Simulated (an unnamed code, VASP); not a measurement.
## YTiO3 in two plane-wave programs

One calculation is typed for both programs; each brings its own data sets and cutoff. How far apart do they land? The cell is taken from a series of runs on this material, whose earlier steps may have relaxed or scaled it; both programs get it as it stands.

Program: the unnamed code. Level of theory: plane waves, with VASP 6.6.1 beside it; single point at r2SCAN. Results are calculated unless marked as measured.

## 1. Set-up

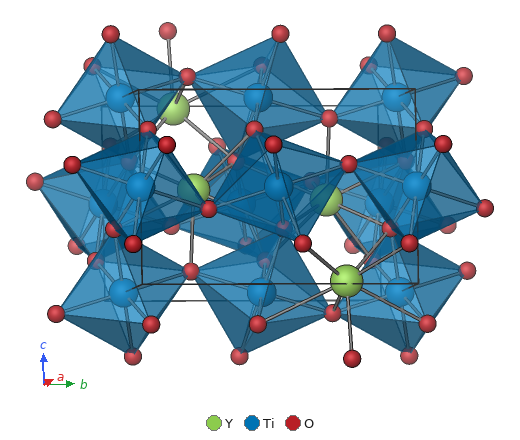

The cell as given, slightly off an axis (yttrium green, titanium blue, oxygen red). Some periodic images of atoms are drawn too.

Structure file:

```cif
data_structure
_symmetry_space_group_name_H-M 'P 1'
_symmetry_Int_Tables_number 1
_cell_length_a 5.7670
_cell_length_b 7.7773
_cell_length_c 5.4083
_cell_angle_alpha 90.000
_cell_angle_beta 90.000
_cell_angle_gamma 90.000
_cell_volume 242.57
loop_
_atom_site_label
_atom_site_type_symbol
_atom_site_fract_x
_atom_site_fract_y
_atom_site_fract_z
_atom_site_occupancy
Y1 Y 0.07364 0.25000 0.98042 1
Y2 Y 0.42636 0.75000 0.48042 1
Y3 Y 0.57364 0.25000 0.51958 1
Y4 Y 0.92636 0.75000 0.01958 1
Ti5 Ti 0.50000 0.00000 0.00000 1
Ti6 Ti 0.00000 0.00000 0.50000 1
Ti7 Ti 0.00000 0.50000 0.50000 1
Ti8 Ti 0.50000 0.50000 0.00000 1
O9 O 0.46242 0.25000 0.11116 1
O10 O 0.03758 0.75000 0.61116 1
O11 O 0.96242 0.25000 0.38884 1
O12 O 0.53758 0.75000 0.88884 1
O13 O 0.30184 0.05702 0.68974 1
O14 O 0.19816 0.94298 0.18974 1
O15 O 0.80184 0.44298 0.81026 1
O16 O 0.69816 0.55702 0.31026 1
O17 O 0.69816 0.94298 0.31026 1
O18 O 0.80184 0.05702 0.81026 1
O19 O 0.19816 0.55702 0.18974 1
O20 O 0.30184 0.44298 0.68974 1
```

## 2. VASP: single point, r2SCAN

A single point gives forces, pressure and levels at one fixed geometry, so differences don't come from the geometry; what else differs is listed under the comparison.

Lines of VASP's logs that name or quote its potential files are left out.

Contents of INCAR:

```
SYSTEM = YTiO3
PREC = Accurate
ENCUT = 670
EDIFF = 1E-06
NELM = 100
ISMEAR = 0
SIGMA = 0.05
LREAL = .FALSE.
ALGO = Normal
METAGGA = R2SCAN
LASPH = .TRUE.
NBANDS = 102
LORBIT = 11
LWAVE = .FALSE.
LCHARG = .FALSE.
KPAR = 4
ISIF = 2
```

Contents of POSCAR:

```
YTiO3
1.0
    5.7670135496      0.0000000000      0.0000000000
    0.0000000000      7.7772699627      0.0000000000
    0.0000000000      0.0000000000      5.4083297983
Y Ti O
4 4 12
Direct
    0.0736439628      0.2500000000      0.9804170604
    0.4263560372      0.7500000000      0.4804170604
    0.5736439628      0.2500000000      0.5195829396
    0.9263560372      0.7500000000      0.0195829396
    0.5000000000      0.0000000000      0.0000000000
    0.0000000000      0.0000000000      0.5000000000
    0.0000000000      0.5000000000      0.5000000000
    0.5000000000      0.5000000000      0.0000000000
    0.4624228370      0.2500000000      0.1111605575
    0.0375771630      0.7500000000      0.6111605575
    0.9624228370      0.2500000000      0.3888394425
    0.5375771630      0.7500000000      0.8888394425
    0.3018399079      0.0570166508      0.6897444605
    0.1981600921      0.9429833492      0.1897444605
    0.8018399079      0.4429833492      0.8102555395
    0.6981600921      0.5570166508      0.3102555395
    0.6981600921      0.9429833492      0.3102555395
    0.8018399079      0.0570166508      0.8102555395
    0.1981600921      0.5570166508      0.1897444605
    0.3018399079      0.4429833492      0.6897444605
```

Contents of KPOINTS:

```
Automatic mesh
0
Gamma
5 4 5
0 0 0
```

Potentials, in the order of the species: Y_sv_GW, Ti_sv_GW and O_GW (PBE family, release 64).

Command:

```sh
$ mpirun -np 4 vasp_std
```

Numbers of over 12 decimals in the logs are rounded to 6 here.

What it wrote:

```text
[banner, memory and clock lines left out]
running    4 mpi-ranks, on    1 nodes
 distrk:  each k-point on    1 cores,    4 groups
 distr:  one band on    1 cores,    1 groups

 POSCAR found type information on POSCAR Y TiO
 POSCAR found :  3 types and      20 ions
|                                                                             |
|               ----> ADVICE to this user running VASP <----                  |
|                                                                             |
|     You have a (more or less) 'large supercell' and for larger cells it     |
|     might be more efficient to use real-space projection operators.         |
|     Therefore, try LREAL= Auto in the INCAR file.                           |
|     Mind: For very accurate calculation, you might also keep the            |
|     reciprocal projection scheme (i.e. LREAL=.FALSE.).                      |
|                                                                             |

|                                                                             |
|               ----> ADVICE to this user running VASP <----                  |
|                                                                             |
|     You enforced a specific xc type in the INCAR file but a different       |
|     [... a line on the potential file left out ...]
|     I HOPE YOU KNOW WHAT YOU ARE DOING!                                     |
|                                                                             |

 LDA part: xc-table for (None), standard interpolation
 POSCAR, INCAR and KPOINTS ok, starting setup
 FFT: planning ... GRIDC
 FFT: planning ... GRID_SOFT
 FFT: planning ... GRID
 WAVECAR not read
 entering main loop
       N       E                     dE             d eps       ncg     rms          rms(c)
DAV:   1     0.379272725011E+04    0.37927E+04   -0.88345E+04  5972   0.216E+03
DAV:   2     0.429993128362E+03   -0.33627E+04   -0.32253E+04  8484   0.117E+03
DAV:   3    -0.307306991687E+03   -0.73730E+03   -0.70373E+03 10770   0.617E+02
DAV:   4    -0.407446466757E+03   -0.10014E+03   -0.98709E+02 10512   0.227E+02
DAV:   5    -0.417694555594E+03   -0.10248E+02   -0.10103E+02 10496   0.845E+01    0.200E+02
DAV:   6    -0.288592310359E+03    0.12910E+03   -0.21022E+02 10072   0.103E+02    0.216E+01
DAV:   7    -0.292049876617E+03   -0.34576E+01   -0.37253E+01 10080   0.572E+01    0.181E+01
DAV:   8    -0.292476277167E+03   -0.42640E+00   -0.52415E+00 10496   0.201E+01    0.138E+01
DAV:   9    -0.292674734557E+03   -0.19846E+00   -0.14422E+00 10416   0.913E+00    0.986E+00
DAV:  10    -0.292781029205E+03   -0.10629E+00   -0.11576E+00  9520   0.102E+01    0.479E+00
DAV:  11    -0.292733169853E+03    0.47859E-01   -0.38314E-01 10232   0.445E+00    0.439E+00
DAV:  12    -0.292743753875E+03   -0.10584E-01   -0.96541E-02  9760   0.222E+00    0.599E+00
DAV:  13    -0.292743708012E+03    0.45863E-04   -0.41082E-02 10136   0.103E+00    0.165E+00
DAV:  14    -0.292744637241E+03   -0.92923E-03   -0.15954E-02 10576   0.661E-01    0.365E+00
[...]
DAV:  18    -0.292745119589E+03   -0.32132E-04   -0.39809E-04 10144   0.705E-02    0.119E-01
DAV:  19    -0.292745163536E+03   -0.43947E-04   -0.26747E-04  8096   0.652E-02    0.621E-01
DAV:  20    -0.292745153198E+03    0.10338E-04   -0.10435E-04  6808   0.467E-02    0.418E-01
DAV:  21    -0.292745155600E+03   -0.24018E-05   -0.34468E-05  5184   0.246E-02    0.360E-01
DAV:  22    -0.292745158172E+03   -0.25718E-05   -0.14234E-05  4536   0.174E-02    0.371E-01
DAV:  23    -0.292745150581E+03    0.75906E-05   -0.26989E-05  6648   0.252E-02    0.167E-01
DAV:  24    -0.292745149570E+03    0.10111E-05   -0.74535E-06  5464   0.173E-02    0.859E-02
DAV:  25    -0.292745149911E+03   -0.34076E-06   -0.15738E-06  4536   0.106E-02
   1 F= -.29274515E+03 E0= -.29273487E+03  d E =-.205606E-01
```

Hardware: 4 MPI ranks of Intel Xeon 6975P-C (Granite Rapids), shared host.

OUTCAR, selected parts (step 2):

```text
ion  position               nearest neighbor table
   1  0.074  0.250  0.980-  11 2.30
   2  0.426  0.750  0.480-  12 2.30
   3  0.574  0.250  0.520-   9 2.30
   4  0.926  0.750  0.020-  10 2.30
   5  0.500  0.000  0.000-   9 2.05  12 2.05  14 2.07  18 2.07  17 2.08  13 2.08
   6  0.000  0.000  0.500-  10 2.05  11 2.05  13 2.07  17 2.07  14 2.08  18 2.08
   7  0.000  0.500  0.500-  10 2.05  11 2.05  16 2.07  20 2.07  19 2.08  15 2.08
   8  0.500  0.500  0.000-   9 2.05  12 2.05  15 2.07  19 2.07  16 2.08  20 2.08
   9  0.462  0.250  0.111-   5 2.05   8 2.05   3 2.30
  10  0.038  0.750  0.611-   6 2.05   7 2.05   4 2.30
  11  0.962  0.250  0.389-   6 2.05   7 2.05   1 2.30
  12  0.538  0.750  0.889-   5 2.05   8 2.05   2 2.30
  13  0.302  0.057  0.690-   6 2.07   5 2.08
  14  0.198  0.943  0.190-   5 2.07   6 2.08
  15  0.802  0.443  0.810-   8 2.07   7 2.08
  16  0.698  0.557  0.310-   7 2.07   8 2.08
  17  0.698  0.943  0.310-   6 2.07   5 2.08
  18  0.802  0.057  0.810-   5 2.07   6 2.08
  19  0.198  0.557  0.190-   8 2.07   7 2.08
  20  0.302  0.443  0.690-   7 2.07   8 2.08

  LATTYP: Found a simple orthorhombic cell.
 ALAT       =     5.4083297983
 B/A-ratio  =     1.0663206137
 C/A-ratio  =     1.4380169577

 Subroutine GETGRP returns: Found  8 space group operations
 (whereof  2 operations were pure point group operations)

The static configuration has the point symmetry S_2 .
 The point group associated with its full space group is D_2h.

 Found     27 irreducible k-points:

   k-points           NKPTS =     27   k-points in BZ     NKDIM =     27   number of bands    NBANDS=    102

   dimension x,y,z NGX =    50 NGY =   70 NGZ =   48
   dimension x,y,z NGXF=   100 NGYF=  140 NGZF=   96

   ENCUT  =  670.0 eV  49.24 Ry    7.02 a.u.  12.17 16.41 11.41*2*pi/ulx,y,z

   NELECT =     164.0000    total number of electrons

 k-points in reciprocal lattice and weights: Automatic mesh
   0.00000000  0.00000000  0.00000000       0.010
   0.20000000  0.00000000  0.00000000       0.020
   0.40000000  0.00000000  0.00000000       0.020
   0.00000000  0.25000000  0.00000000       0.020
   0.20000000  0.25000000  0.00000000       0.040
   0.40000000  0.25000000  0.00000000       0.040
   0.00000000  0.50000000  0.00000000       0.010
   0.20000000  0.50000000  0.00000000       0.020
   0.40000000  0.50000000  0.00000000       0.020
[...]
0.20000000  0.50000000  0.40000000       0.040
   0.40000000  0.50000000  0.40000000       0.040

 average (electrostatic) potential at core
       1-104.8330       2-104.8330       3-104.8330       4-104.8330       5-101.9512
       6-101.9512       7-101.9512       8-101.9512       9 -71.7394      10 -71.7394
      11 -71.7394      12 -71.7394      13 -71.6253      14 -71.6253      15 -71.6253
      16 -71.6253      17 -71.6253      18 -71.6253      19 -71.6253      20 -71.6253

 E-fermi :   9.1245

 k-point     1 :       0.0000    0.0000    0.0000
  band No.  band energies     occupation
    ...
     80       4.8127      2.00000
     81       8.5633      2.00000
     82       8.7254      2.00000
     83       8.7363      2.00000
     84       9.0742      1.84481
     85       9.2807      0.00001
     86       9.6158      0.00000
     87       9.7816      0.00000
     88       9.8951      0.00000
     89       9.9086      0.00000
    ...

 k-point     2 :       0.2000    0.0000    0.0000
  band No.  band energies     occupation
    ...
     79       4.5802      2.00000
     80       4.7408      2.00000
     81       8.7088      2.00000
     82       8.8618      2.00000
     83       8.9336      2.00000
     84       9.1967      0.04112
     85       9.3434      0.00000
     86       9.5523      0.00000
     87       9.7973      0.00000
     88       9.8238      0.00000
    ...

 k-point     3 :       0.4000    0.0000    0.0000
  band No.  band energies     occupation
    ...
     77       4.2278      2.00000
     78       4.4707      2.00000
     79       4.5006      2.00000
     80       4.5259      2.00000
     81       8.9551      2.00000
     82       9.1752      0.15170
     83       9.2893      0.00000
     84       9.2977      0.00000
     85       9.4445      0.00000
     86       9.4905      0.00000
    ...

  Total      -19.3199106    -17.7394207    -18.0984718      0.0000000      0.0000000      0.0000000
  in kB     -127.6069660   -117.1679150   -119.5394284      0.0000000      0.0000000      0.0000000
  external PRESSURE =    -121.4381031 kB  Pullay stress =       0.0000000 kB

  energy-cutoff  :      670.00
  volume of cell :      242.57
      direct lattice vectors                 reciprocal lattice vectors
     5.767013550  0.000000000  0.000000000     0.173399974  0.000000000  0.000000000
     0.000000000  7.777269963  0.000000000     0.000000000  0.128579824  0.000000000
     0.000000000  0.000000000  5.408329798     0.000000000  0.000000000  0.184899967

 POSITION                                       TOTAL-FORCE (eV/Angst)
 -----------------------------------------------------------------------------------
      0.42471      1.94432      5.30242         0.006385      0.000000      0.015504
      2.45880      5.83295      2.59825        -0.006385      0.000000      0.015504
      3.30821      1.94432      2.81008         0.006385      0.000000     -0.015504
      5.34231      5.83295      0.10591        -0.006385      0.000000     -0.015504
      2.88351      0.00000      0.00000         0.000000      0.000000      0.000000
      0.00000      0.00000      2.70416         0.000000      0.000000      0.000000
      0.00000      3.88863      2.70416         0.000000      0.000000      0.000000
      2.88351      3.88863      0.00000         0.000000      0.000000      0.000000
      2.66680      1.94432      0.60119        -0.103912      0.000000     -0.060414
      0.21671      5.83295      3.30536         0.103912      0.000000     -0.060414
      5.55031      1.94432      2.10297        -0.103912      0.000000      0.060414
      3.10021      5.83295      4.80714         0.103912      0.000000      0.060414
      1.74071      0.44343      3.73037         0.005802      0.030891      0.101075
      1.14279      7.33384      1.02620        -0.005802     -0.030891      0.101075
      4.62422      3.44520      4.38213         0.005802     -0.030891     -0.101075
      4.02630      4.33207      1.67796        -0.005802      0.030891     -0.101075
      4.02630      7.33384      1.67796        -0.005802     -0.030891     -0.101075
      4.62422      0.44343      4.38213         0.005802      0.030891     -0.101075
      1.14279      4.33207      1.02620        -0.005802      0.030891      0.101075
      1.74071      3.44520      3.73037         0.005802     -0.030891      0.101075
 -----------------------------------------------------------------------------------
    total drift:                                0.000000      0.000000     -0.000000

  FREE ENERGIE OF THE ION-ELECTRON SYSTEM (eV)
  ---------------------------------------------------
  free  energy   TOTEN  =      -292.7451499109 eV

  energy  without entropy=     -292.7245893067  energy(sigma->0) =     -292.73486961

 total charge
# of ion       s       p       d       f       tot
--------------------------------------------------
    1        1.551   5.434   0.346   0.014   7.345
    2        1.551   5.434   0.346   0.014   7.345
    3        1.551   5.434   0.346   0.014   7.345
    4        1.551   5.434   0.346   0.014   7.345
    5        2.155   6.011   1.522   0.026   9.714
    6        2.155   6.011   1.522   0.026   9.714
    7        2.155   6.011   1.522   0.026   9.714
    8        2.155   6.011   1.522   0.026   9.714
    9        1.533   3.478   0.000   0.000   5.010
   10        1.533   3.478   0.000   0.000   5.010
   11        1.533   3.478   0.000   0.000   5.010
   12        1.533   3.478   0.000   0.000   5.010
   13        1.530   3.453   0.000   0.000   4.982
   14        1.530   3.453   0.000   0.000   4.982
   15        1.530   3.453   0.000   0.000   4.982
   16        1.530   3.453   0.000   0.000   4.982
   17        1.530   3.453   0.000   0.000   4.982
   18        1.530   3.453   0.000   0.000   4.982
   19        1.530   3.453   0.000   0.000   4.982
   20        1.530   3.453   0.000   0.000   4.982
--------------------------------------------------
tot         33.194  87.311   7.469   0.161 128.134

[... 3 further parts left out ...]
```

The run ends at a pressure of -12.14 GPa, with forces up to 0.12 eV/Å.

(Part 1 of 2 ends here.)

[Lines on the potential files, build, host, timing and source positions are cut from VASP's logs without a mark.]

[Logs are printed without paths, hosts, clocks, repeated set-up lines and the standing remarks that a program may print on its own settings, such as how far it seeks lower states.]

[Hosts, paths, dates, database ids (printed as entryN), source tags and the programs' standing remarks are cut or masked in the printed files.]
